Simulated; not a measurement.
# KI: the dielectric function

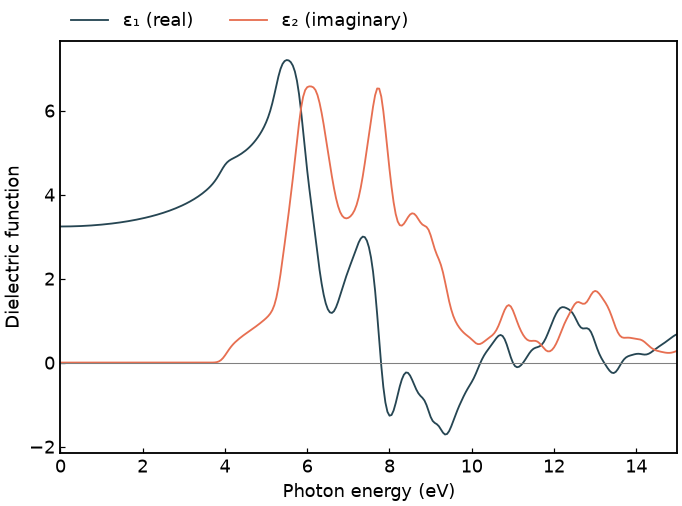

KI (space group Fm3̄m, No. 225); a = 7.066 Å. The run used PBE, from independent transitions between the bands, on a mesh of 12 × 12 × 12 k-points, with Gaussian lines of 0.25 eV full width.

With the ions held still, the dielectric constant at zero frequency is 3.24; its root, 1.80, is the refractive index between the lattice vibrations and the gap. ε₂ is largest at 6.0 eV (6.58) and almost as large at 7.7 eV, with further clear peaks at 10.9 and 13.0 eV. ε₁ first turns negative at 7.8 eV. The smallest vertical gap on the mesh is 3.97 eV.

Excitons are missing, so measured absorption is stronger near its onset. Local fields are left out too. Since PBE tends to underestimate gaps, a measured spectrum probably starts at higher energy, and what the run absorbs below the true gap is an error of the functional. Spin–orbit coupling, sizeable for I, isn't included.

Unless a measurement is named, the values are calculated.

Cost of the run (SCF and optical response, PBE, KI, 2 atoms, k-mesh 6×6×6, cutoff 420 eV, dense mesh 12×12×12): 12 s of wall time on 4 threads of Arm Neoverse V2, shared host.
